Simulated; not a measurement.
# The complex In_Sr-N_O in SrO (Fm-3m) at charge +1

How does the lattice of SrO (Fm-3m) respond to In_Sr-N_O at charge +1, and which states lie at the filling edge? The model is a cell of 54 host atoms with 1 Sr and 1 O taken out and 1 In and 1 N put in.

Method: plane-wave PAW DFT, r2SCAN; relaxation and single points of a defect supercell at fixed charge in a uniform background.

## (1) Set-up

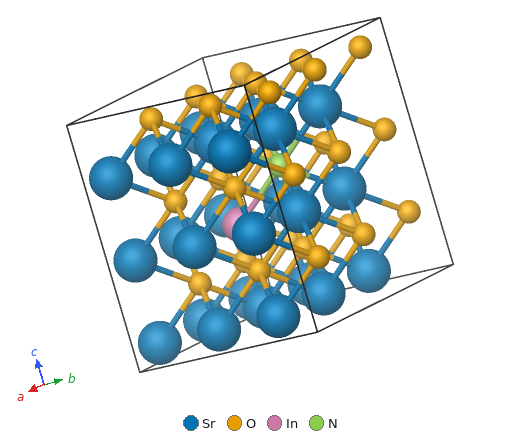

The starting structure, seen slightly off an axis (strontium blue, oxygen orange, indium pink, nitrogen green).

The cell holds 54 atoms: 26 Sr, 26 O, 1 In and 1 N. Its edges and angles: a = 10.947 Å, b = 10.947 Å, c = 10.947 Å, α = 60.0°, β = 60.0°, γ = 60.0°. It derives from SrO (space group Fm-3m). Nearest the centre at fractional (0.417, 0.583, 0.583): In27 at 1.29 Å, N36 at 1.29 Å, O34 at 2.88 Å, O30 at 2.88 Å, Sr15 at 2.88 Å, Sr11 at 2.88 Å, O52 at 2.88 Å, O48 at 2.88 Å. The cell carries charge +1.

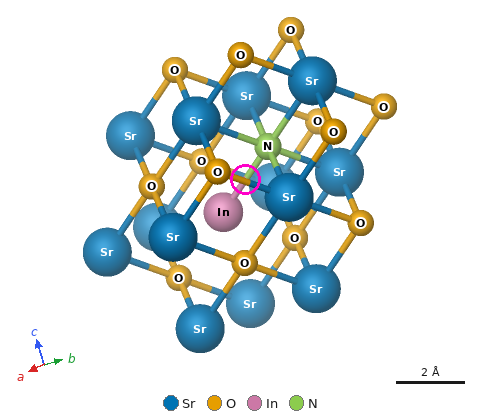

The atoms within 5 Å of the centre. A ring marks the centre wherever it is empty.

As a file:

```xyz
54
Lattice="0.0000 7.7404 7.7404 7.7404 0.0000 7.7404 7.7404 7.7404 0.0000" Properties=species:S:1:pos:R:3 pbc="T T T"
Sr    2.5801    2.5801    2.5801
O     0.0000    0.0000    0.0000
Sr    5.1603    5.1603    2.5801
O     2.5801    2.5801    0.0000
Sr    7.7404    7.7404    2.5801
O     5.1603    5.1603    0.0000
Sr    5.1603    2.5801    5.1603
O     2.5801    0.0000    2.5801
Sr    7.7404    5.1603    5.1603
O     5.1603    2.5801    2.5801
Sr   10.3205    7.7404    5.1603
O     7.7404    5.1603    2.5801
Sr    7.7404    2.5801    7.7404
O     5.1603    0.0000    5.1603
Sr   10.3205    5.1603    7.7404
O     7.7404    2.5801    5.1603
Sr   12.9007    7.7404    7.7404
O    10.3205    5.1603    5.1603
Sr    2.5801    5.1603    5.1603
O     0.0000    2.5801    2.5801
Sr    5.1603    7.7404    5.1603
O     2.5801    5.1603    2.5801
Sr    7.7404   10.3205    5.1603
O     5.1603    7.7404    2.5801
Sr    5.1603    5.1603    7.7404
O     2.5801    2.5801    5.1603
In    7.7404    7.7404    7.7404
O     5.1603    5.1603    5.1603
Sr   10.3205   10.3205    7.7404
O     7.7404    7.7404    5.1603
Sr    7.7404    5.1603   10.3205
O     5.1603    2.5801    7.7404
Sr   10.3205    7.7404   10.3205
O     7.7404    5.1603    7.7404
Sr   12.9007   10.3205   10.3205
N    10.3205    7.7404    7.7404
Sr    2.5801    7.7404    7.7404
O     0.0000    5.1603    5.1603
Sr    5.1603   10.3205    7.7404
O     2.5801    7.7404    5.1603
Sr    7.7404   12.9007    7.7404
O     5.1603   10.3205    5.1603
Sr    5.1603    7.7404   10.3205
O     2.5801    5.1603    7.7404
Sr    7.7404   10.3205   10.3205
O     5.1603    7.7404    7.7404
Sr   10.3205   12.9007   10.3205
O     7.7404   10.3205    7.7404
Sr    7.7404    7.7404   12.9007
O     5.1603    5.1603   10.3205
Sr   10.3205   10.3205   12.9007
O     7.7404    7.7404   10.3205
Sr   12.9007   12.9007   12.9007
O    10.3205   10.3205   10.3205
```

Screening for the image-charge correction: ε∞ = 3.86, ε0 = 21.43, computed on the host (DFPT, PBEsol, on the r2SCAN cell), and a cell off the functional's own equilibrium shifts the ionic part.

The cell's shortest repeat is 10.9 Å.

The total moment is held at 1 μB.

## (2) Relaxation, r2SCAN

Each atom starts 0.05 Å or so off its site in a random direction: a symmetric start keeps its symmetry, and would miss off-centre moves and Jahn–Teller distortions. Forces are taken at one point at (¼, ¼, ¼). The cell holds 1 electron fewer than the neutral one, with a uniform background that keeps it neutral on the whole. The electron count is odd, so at least one spin is unpaired; this run locks the moment at 1 μB.

File qp1_M1.relax/input.yaml:

```yaml
crystal:
  lattice:
    - [0.0, 2.58013597, 2.58013597]
    - [2.58013597, 0.0, 2.58013597]
    - [2.58013597, 2.58013597, 0.0]
  atoms:
    - { symbol: Sr, position: [0.5, 0.5, 0.5] }
    - { symbol: O, position: [0.0, 0.0, 0.0] }
  supercell: [3, 3, 3]
  defects:
    - { substitution: { at: 26, symbol: In } }
    - { substitution: { at: 35, symbol: "N" } }
total_charge: 1
basis:
  ecutwfc: 500
  xc_grid: 2
hamiltonian:
  xc: r2scan
  pseudopotentials: { kind: paw, paw: { folder: soft_1 } }
kpoints:
  mp_grid: { grid: [1, 1, 1], shift: [0.25, 0.25, 0.25] }
magnetization:
  spin_polarized: true
  initial_magnetization: 1
  spin_locking: { lock_magnetization: hard }
scf:
  occupations: { method: fixed }
  max_iter: 100
output:
  forces: true
  charged_corrections:
    epsilon: 3.86
    static_epsilon: 21.43
    defect_position: [0.416667, 0.583333, 0.583333]
relax:
  f_tol: 0.02
  max_steps: 80
  random_displacement: { amplitude: 0.05, seed: 304 }
checkpoint:
  write: "../qp1_M1.relax.run"
  compress: false
  write_wavefunctions: true
  write_every: 100000
```

Command:

```console
$ dft run input.yaml --threads 4 --pin off --max-ram 15073MiB --backend cpu --events-out ev --progress --plain --runs-dir out
```

Numbers of over 12 decimals in the logs are rounded to 6 here.

The log of the run:

```text
[... repeated set-up lines and file paths are left out, and long positions are rounded to six places ...]
Warning: This run holds its total moment fixed (magnetization.spin_locking.lock_magnetization: hard) and mixes its density by anderson or broyden (scf.mixing.algorithm, typed or taken by auto). [...]
Engine: dft, aarch64-unknown-linux-gnu
Pseudopotentials: kind: paw
Pseudopotential: Sr, paw, valence charge 10, recommended cutoff 500 eV (meta_gga), soft_1/Sr.paw
Pseudopotential: O, paw, valence charge 6, recommended cutoff 500 eV (meta_gga), soft_1/O.paw
Pseudopotential: In, paw, valence charge 13, recommended cutoff 500 eV (meta_gga), soft_1/In.paw
Pseudopotential: N, paw, valence charge 5, recommended cutoff 500 eV (meta_gga), soft_1/N.paw
Functional definition: r2SCAN
  parameter k0 = 0.174
  parameter k1 = 0.065
  parameter a1 = 4.9479
  exchange = r2scan_x(k0 = k0, k1 = k1, a1 = a1)
  correlation = r2scan_c
Crystal: 54 atoms, lattice volume = 927.516 Å³
Basis set: ecut = 500 eV, 23505 PW (Γ), exchange–correlation on 160×160×160 points (8 copies of the dense FFT grid, shifted against one another)
Bands: 271, of which v1, the nominal top of the filled ones, is band 217 counted from 1 (216 counted from 0)
Symmetry: 1 space group operations
k-points: 1
Non-local potential: Sr, projectors of the file, l = 0: 3, l = 1: 2, l = 2: 2
Non-local potential: O, projectors of the file, l = 0: 2, l = 1: 2, l = 2: 1
Non-local potential: In, projectors of the file, l = 0: 2, l = 1: 2, l = 2: 2, l = 3: 1
Non-local potential: N, projectors of the file, l = 0: 2, l = 1: 2, l = 2: 1
PAW form: soft (Blöchl's): semilocal exchange-correlation on the pseudo side does not see the compensation charge
PAW frozen core: Sr, regenerated for the run's functional (the file was generated under x = pbe(κ = 0.804, μ = 0.219515), c = pbe(β = 0.066725))
PAW frozen core: O, regenerated for the run's functional (the file was generated under x = pbe(κ = 0.804, μ = 0.219515), c = pbe(β = 0.066725))
PAW frozen core: In, regenerated for the run's functional (the file was generated under x = pbe(κ = 0.804, μ = 0.219515), c = pbe(β = 0.066725))
PAW frozen core: N, regenerated for the run's functional (the file was generated under x = pbe(κ = 0.804, μ = 0.219515), c = pbe(β = 0.066725))
PAW one-centre angular grid: Sr, 302 points (default); XC on 160 Gauss nodes
PAW one-centre angular grid: O, 302 points (default); XC on 160 Gauss nodes
PAW one-centre angular grid: In, 590 points (default); XC on 160 Gauss nodes
PAW one-centre angular grid: N, 302 points (default); XC on 160 Gauss nodes
Initial density: superposition of atomic densities (chi_scale 0.1, normalization cell, long waves kept (reshape's long-wave potential 0.15 eV rms))
Starting moments: Σ|m| = 1 μB on 54 of 54 sites
Initial wavefunctions: pseudopotential atomic-orbital guess
Functional: x = r2scan, c = r2scan; τ floored in thin density (d = 2e-4 eV/Å³)
SCF iter   1: F=—  HF=-113310.327968 eV  |F-HF|=—  |Δ(HF+E_count)|=         —  Δρ=4.07e-2 (↑3.71e-2 ↓4.07e-2)  dr2=6.07e1  dr2_τ=6.02e-1  dr2_m=1.81e-1  M=1.000 μB ∫|m|=1.096 μB  β_m=1.20  ethr=3.10e-3  ⟨swp⟩=10.0  Hψ=3136  notcnv=0  defer=104
preconditioner: auto → Resta (q_TF=auto, 2.403 Å⁻¹)  ε∞=3.2  [insulator: Δε(μ)=0.055 eV  Ē_g=15.947 eV  n_scr=228 (ndim 8)  ℏωp=23.8 eV  f_vac=0.000  ε∞_Penn≈3.2]
spin=Collinear: Resta preconditioning applied to the charge; magnetization (m = ρ↑ − ρ↓) channel mixes plain (no charge-response kernel on spin).
SCF iter   2: F=—  HF=-113305.011260 eV  |F-HF|=—  |Δ(HF+E_count)|=    5.32e0  Δρ=2.19e-2 (↑1.74e-2 ↓2.19e-2)  dr2=1.48e1  dr2_τ=3.36e-1  dr2_m=5.75e-1  M=1.000 μB ∫|m|=1.239 μB  β_m=1.20  ethr=3.10e-3  ⟨swp⟩=7.5  Hψ=1113  notcnv=0  defer=103  κ⁻¹=1.0e0(r=1)
SCF iter   3: F=—  HF=-113305.232555 eV  |F-HF|=—  |Δ(HF+E_count)|=   2.21e-1  Δρ=1.26e-2 (↑1.21e-2 ↓1.26e-2)  dr2=7.44e0  dr2_τ=4.75e-2  dr2_m=1.06e-2  M=1.000 μB ∫|m|=1.205 μB  β_m=1.20  ethr=3.10e-3  ⟨swp⟩=4.0  Hψ=759  notcnv=0  defer=103  κ⁻¹=5.9e-2(r=2)
SCF iter   4: F=—  HF=-113305.742538 eV  |F-HF|=—  |Δ(HF+E_count)|=   5.10e-1  Δρ=6.52e-3 (↑6.52e-3 ↓6.30e-3)  dr2=1.85e0  dr2_τ=1.92e-2  dr2_m=6.06e-3  M=1.000 μB ∫|m|=1.227 μB  β_m=1.20  ethr=1.72e-3  ⟨swp⟩=4.0  Hψ=689  notcnv=0  defer=103  κ⁻¹=1.4e-2(r=3)
SCF iter   5: F=—  HF=-113306.038534 eV  |F-HF|=—  |Δ(HF+E_count)|=   2.96e-1  Δρ=2.82e-3 (↑2.61e-3 ↓2.82e-3)  dr2=2.38e-1  dr2_τ=3.19e-3  dr2_m=5.16e-3  M=1.000 μB ∫|m|=1.216 μB  β_m=1.20  ethr=4.27e-4  ⟨swp⟩=5.5  Hψ=1025  notcnv=0  defer=104  κ⁻¹=3.0e-3(r=4)
SCF iter   6: F=—  HF=-113306.084768 eV  |F-HF|=—  |Δ(HF+E_count)|=   4.62e-2  Δρ=1.59e-3 (↑1.58e-3 ↓1.59e-3)  dr2=7.49e-2  dr2_τ=1.05e-3  dr2_m=6.24e-4  M=1.000 μB ∫|m|=1.197 μB  β_m=1.20  ethr=5.50e-5  ⟨swp⟩=4.0  Hψ=786  notcnv=0  defer=105  κ⁻¹=6.0e-4(r=5)
SCF iter   7: F=—  HF=-113306.100170 eV  |F-HF|=—  |Δ(HF+E_count)|=   1.54e-2  Δρ=6.33e-4 (↑6.25e-4 ↓6.33e-4)  dr2=9.77e-3  dr2_τ=1.98e-4  dr2_m=2.49e-4  M=1.000 μB ∫|m|=1.203 μB  β_m=1.20  ethr=1.73e-5  ⟨swp⟩=4.5  Hψ=620  notcnv=0  defer=105  κ⁻¹=1.7e-4(r=6)
SCF iter   8: F=—  HF=-113306.106183 eV  |F-HF|=—  |Δ(HF+E_count)|=   6.01e-3  Δρ=2.42e-4 (↑2.42e-4 ↓2.35e-4)  dr2=1.28e-3  dr2_τ=2.80e-5  dr2_m=1.18e-5  M=1.000 μB ∫|m|=1.208 μB  β_m=1.20  ethr=2.26e-6  ⟨swp⟩=3.0  Hψ=877  notcnv=0  defer=105  κ⁻¹=2.1e-5(r=7)
SCF iter   9: F=—  HF=-113306.106579 eV  |F-HF|=—  |Δ(HF+E_count)|=   3.97e-4  Δρ=1.38e-4 (↑1.35e-4 ↓1.38e-4)  dr2=3.74e-4  dr2_τ=8.90e-6  dr2_m=2.39e-6  M=1.000 μB ∫|m|=1.208 μB  β_m=1.20  ethr=2.96e-7  ⟨swp⟩=2.0  Hψ=692  notcnv=0  defer=105  κ⁻¹=4.1e-6(r=8)
SCF iter  10: F=—  HF=-113306.106799 eV  |F-HF|=—  |Δ(HF+E_count)|=   2.19e-4  Δρ=5.69e-5 (↑5.52e-5 ↓5.69e-5)  dr2=5.34e-5  dr2_τ=1.67e-6  dr2_m=8.38e-7  M=1.000 μB ∫|m|=1.207 μB  β_m=1.20  ethr=8.63e-8  ⟨swp⟩=2.5  Hψ=914  notcnv=0  defer=105  κ⁻¹=8.0e-6(r=8)
SCF iter  11: F=—  HF=-113306.106833 eV  |F-HF|=—  |Δ(HF+E_count)|=   3.41e-5  Δρ=2.88e-5 (↑2.69e-5 ↓2.88e-5)  dr2=1.40e-5  dr2_τ=3.36e-7  dr2_m=1.23e-7  M=1.000 μB ∫|m|=1.207 μB  β_m=1.20  ethr=1.23e-8  ⟨swp⟩=2.0  Hψ=748  notcnv=0  defer=105  κ⁻¹=1.9e-6(r=8)
SCF iter  12: F=-113306.106842 eV  HF=-113306.106841 eV  |F-HF|=5.39e-7  |Δ(HF+E_count)|=   8.27e-6  Δρ=1.50e-5 (↑1.15e-5 ↓1.50e-5)  dr2=3.69e-6  dr2_τ=5.68e-8  dr2_m=8.22e-8  M=1.000 μB ∫|m|=1.207 μB  ethr=2.31e-9  ⟨swp⟩=4.0  Hψ=1497  notcnv=0
SCF 1 converged in 12 iterations: F = -113306.106842 eV  dr2 = 3.69e-6
  greatest PAW one-centre occupation: 0.989 electrons in one spin orbital (limit 2), on the Sr atom at site 14 (counted from 0), in its partial waves of l = 0
[...]
SCF iter   7: F=—  HF=-113307.354924 eV  |F-HF|=—  |Δ(HF+E_count)|=   1.20e-6  Δρ=1.65e-5 (↑9.26e-6 ↓1.65e-5)  dr2=3.11e-6  dr2_τ=8.91e-9  dr2_m=1.18e-7  M=1.000 μB ∫|m|=1.150 μB  β_m=1.20  ethr=8.13e-10  ⟨swp⟩=2.5  Hψ=778  notcnv=0  defer=94  κ⁻¹=1.2e-5(r=6)
SCF iter   8: F=—  HF=-113307.354925 eV  |F-HF|=—  |Δ(HF+E_count)|=   1.36e-6  Δρ=1.53e-5 (↑8.61e-6 ↓1.53e-5)  dr2=2.73e-6  dr2_τ=6.70e-9  dr2_m=1.01e-7  M=1.000 μB ∫|m|=1.150 μB  β_m=1.20  ethr=7.19e-10  ⟨swp⟩=3.0  Hψ=858  notcnv=0  defer=94  κ⁻¹=6.4e-6(r=7)
SCF iter   9: F=—  HF=-113307.354929 eV  |F-HF|=—  |Δ(HF+E_count)|=   3.56e-6  Δρ=1.03e-5 (↑6.91e-6 ↓1.03e-5)  dr2=1.45e-6  dr2_τ=1.08e-8  dr2_m=3.81e-8  M=1.000 μB ∫|m|=1.150 μB  β_m=1.20  ethr=6.30e-10  ⟨swp⟩=4.0  Hψ=1197  notcnv=0  defer=94  κ⁻¹=3.0e-6(r=8)
SCF iter  10: F=—  HF=-113307.354930 eV  |F-HF|=—  |Δ(HF+E_count)|=   1.43e-6  Δρ=6.02e-6 (↑4.80e-6 ↓6.02e-6)  dr2=5.65e-7  dr2_τ=8.22e-9  dr2_m=1.03e-8  M=1.000 μB ∫|m|=1.150 μB  β_m=1.20  ethr=3.36e-10  ⟨swp⟩=4.0  Hψ=1197  notcnv=0  defer=94  κ⁻¹=6.1e-5(r=8)
SCF iter  11: F=—  HF=-113307.354931 eV  |F-HF|=—  |Δ(HF+E_count)|=   3.87e-7  Δρ=1.43e-6 (↑1.43e-6 ↓1.35e-6)  dr2=4.45e-8  dr2_τ=8.99e-10  dr2_m=2.16e-9  M=1.000 μB ∫|m|=1.150 μB  β_m=1.20  ethr=2.31e-11  ⟨swp⟩=3.0  Hψ=2560  notcnv=0  κ⁻¹=9.0e-5(r=8)
SCF iter  12: F=-113307.354931 eV  HF=-113307.354931 eV  |F-HF|=3.06e-10  |Δ(HF+E_count)|=   7.28e-9  Δρ=8.32e-7 (↑7.97e-7 ↓8.32e-7)  dr2=1.39e-8  dr2_τ=2.62e-10  dr2_m=2.55e-10  M=1.000 μB ∫|m|=1.150 μB  ethr=1.03e-11  ⟨swp⟩=5.0  Hψ=1567  notcnv=0
SCF 7 converged in 12 iterations: F = -113307.354931 eV  dr2 = 1.39e-8
relax step   7: F+E_penalty+E_count = -113307.35493062 eV  Δ(F+E_penalty+E_count) = -1.102e-3 eV  max|allowed force component| = 6.082e-3 eV/Å  Δτ_max = 0.0076 Å  (12 SCF iters, accepted)
NSCF: frozen V_eff on 1 k-points
the band table was solved once a step of the walk had ended and its energy, with any forces and stress, was formed, with the checks that follow a solve (2880 applications of the Hamiltonian). They found nothing against the state; [...]
iter 1 solved again at ethr=3.22e-12 eV; its pass at ethr=3.10e-3 eV (dr2=1.40e-8 eV) is discarded
SCF iter   1: F=—  HF=-113307.354931 eV  |F-HF|=—  |Δ(HF+E_count)|=         —  Δρ=8.32e-7 (↑7.97e-7 ↓8.32e-7)  dr2=1.39e-8  dr2_τ=2.62e-10  dr2_m=2.55e-10  M=1.000 μB ∫|m|=1.150 μB  β_m=1.20  ethr=3.22e-12  ⟨swp⟩=2.0  Hψ=1719  notcnv=0
SCF iter   2: F=-113307.354931 eV  HF=-113307.354931 eV  |F-HF|=2.36e-9  |Δ(HF+E_count)|=    0.00e0  Δρ=6.50e-7 (↑5.73e-7 ↓6.50e-7)  dr2=7.66e-9  dr2_τ=1.32e-10  dr2_m=9.61e-11  M=1.000 μB ∫|m|=1.150 μB  ethr=3.21e-12  ⟨swp⟩=2.5  Hψ=983  notcnv=0
SCF 8 converged in 2 iterations: F = -113307.354931 eV  dr2 = 7.66e-9
NSCF: frozen V_eff on 1 k-points
the band table was solved once a step of the walk had ended and its energy, with any forces and stress, was formed, with the checks that follow a solve (1932 applications of the Hamiltonian). They found nothing against the state; [...]
SCF converged after 2 iterations
Stability not checked: this state was not tested for a lower state beside it, because the mixer in use, unlike msr1, does not test its closes by its own steps (another_mixer; see scf.mixing.algorithm and scf.lower_state_search)
Magnetization: 1.0000 μB (217.0000 up, 216.0000 down)
Absolute magnetization: 1.1498 μB (∫|ρ↑−ρ↓|, with the PAW one-centre terms)
Spin contamination: 0.0076 ħ² per cell (⟨S²⟩ above its minimum at these occupations)
Per-site moments (μB) at R_I (Å): [(-0.000105383, 1.062018), (0.000343541, 1.045337), (-4.763589392608746e-5, 1.063765), [... 51 left out ...]
Free energy (F): -113307.354931 eV
Harris-Foulkes:  -113307.354931 eV  (|F-HF|=2.36e-9)
Internal energy: -113307.354931 eV  (E = F + TS)
E sigma→0 (E₀):  -113307.354931 eV
Fermi energy:    7.937692 (↑ 7.596724, ↓ 7.937692) eV
--- Per-component energies (eV) ---
  E_band       = -1889.831878
  E_kinetic    = 10866.303096
  E_local      = -24453.076629  (includes V_loc(G=0)·N_el)
  E_nonlocal   = 7752.154834
  E_hartree    = 6725.752952
  E_xc         = -6365.399374
  E_vxc        = -7327.103900  (∫ρ·V_xc dr)
  E_paw        = -79151.089367  (= ΣΔE_a)
  E_vpaw       = -2600.839710  (= ΣTr[D̂ρ^β])
  E_aug_tail   = 0.007223  (compensation charges beyond the density's cutoff)
  E_vtau       = 421.217952  (kinetic-family band-sum trace: ∫τ·v_τ [+ j·A + Jᵃ·Aᵃ] dr)
  E_ewald      = -28678.316239
  E_core_change = -3.691426  (= ΣΔE_core)
  E_smearing   = -0.000000  (= −TS)
  E_closure    = 0.000000  (closes the sum)
  E_deformation_potential = 18.459938  (in the stress; not in F)
  Σ components = -113307.354931   (vs F -113307.354931, Δ=0.00e0)
--- Forces (eV/Å), atoms counted from 1 ---
  atom   1  Sr    -0.00373107     0.00092386     0.00326698
  atom   2  O      0.00502815    -0.00089752     0.00246317
  [... 8 atoms left out ...]
  atom  11  Sr    -0.00223585     0.00208228     0.00480640
  [... 3 atoms left out ...]
  atom  15  Sr     0.00087457    -0.00312103     0.00429183
  [... 11 atoms left out ...]
  atom  27  In     0.00516111    -0.00163176    -0.00050631
  [... 1 atom left out ...]
  atom  29  Sr     0.00134878     0.00343344    -0.00192675
  atom  30  O      0.00393193     0.00145354    -0.00202662
  [... 2 atoms left out ...]
  atom  33  Sr     0.00136109    -0.00301330     0.00044784
  atom  34  O      0.00055037     0.00012625     0.00182439
  [... 1 atom left out ...]
  atom  36  N      0.00162668     0.00009304    -0.00192262
  [... 11 atoms left out ...]
  atom  48  O      0.00218530     0.00005674    -0.00058016
  [... 3 atoms left out ...]
  atom  52  O      0.00425572    -0.00095530     0.00274768
  [... 2 atoms left out ...]
  max |Σ_I F_I| component: 2.99e-3 eV/Å
--- Charged-cell corrections in eV (Makov–Payne, q = +1.000 e, ε = 21.430) ---
  F (periodic)     = -113307.354931  (uncorrected; the corrections below are reported, never added to it)
  E_corr1          = +0.099502  (monopole, q²α_M/2εL)
  F Makov-Payne    = -113307.255429  (F + E_corr1; no measured alignment; for a localised charge, not one spread in a band: unchecked)
  no potential alignment in this run, which stands beside a crystal: run the host's input off dft write-host-input, and read the two finished runs by dft place-levels (neither reads a slab, a wire or a sheet, whose cell leaves a vacuum)
--- Band table (eV) ---
  k-point 0 ↑: bands = ["-26.0428", "-25.9702", "-25.9254", "-25.9182", [... 263 left out ...] "15.5056", "15.5285", "15.6767", "15.6825"]
  k-point 0 ↓: bands = ["-26.0421", "-25.9710", "-25.9250", "-25.9183", [... 263 left out ...] "15.5095", "15.5579", "15.6885", "15.6977"]
--- Relaxed structure (7 steps of the walk, 7 accepted, 0 SCFs on fresh bases) ---
  F+E_penalty+E_count = -113307.35493062 eV   max|allowed force component| = 6.082e-3 eV/Å
  atoms:
    - { symbol: Sr, position: [0.166661, 0.167514, 0.166899] }
    - { symbol: O, position: [-0.000732, 0.000460, 0.000492] }
    [... 8 atoms left out ...]
    - { symbol: Sr, position: [0.163749, 0.498491, 0.834164] }
    [... 3 atoms left out ...]
    - { symbol: Sr, position: [0.162553, 0.835450, 0.496511] }
    [... 11 atoms left out ...]
    - { symbol: In, position: [0.500137, 0.499530, 0.499918] }
    [... 1 atom left out ...]
    - { symbol: Sr, position: [0.505073, 0.496513, 0.835455] }
    - { symbol: O, position: [0.344335, 0.344173, 0.655757] }
    [... 2 atoms left out ...]
    - { symbol: Sr, position: [0.503093, 0.834175, 0.498646] }
    - { symbol: O, position: [0.342281, 0.657688, 0.340687] }
    [... 1 atom left out ...]
    - { symbol: N, position: [0.353977, 0.646024, 0.645861] }
    [... 11 atoms left out ...]
    - { symbol: O, position: [0.658740, 0.340787, 0.657646] }
    [... 3 atoms left out ...]
    - { symbol: O, position: [0.655159, 0.655758, 0.344365] }
    [... 2 atoms left out ...]
```

Run time: 12 min. Hardware: 4 threads of Arm Neoverse V2, shared host; peak memory 3.9 GiB.

(Part 1 of 2 ends here.)

[Logs are printed without paths, hosts, clocks, repeated set-up lines and the standing remarks that a program may print on its own settings, such as how far it seeks lower states.]

[Hosts, paths, dates, database ids (printed as entryN), source tags and the programs' standing remarks are cut or masked in the printed files.]

[A defect's name tells the site on which it was built; relaxed atoms can leave that site.]

[For some hosts the program warned that the k-mesh of the response run may be too coarse for force constants and the static dielectric constant; such warnings are not shown here.]
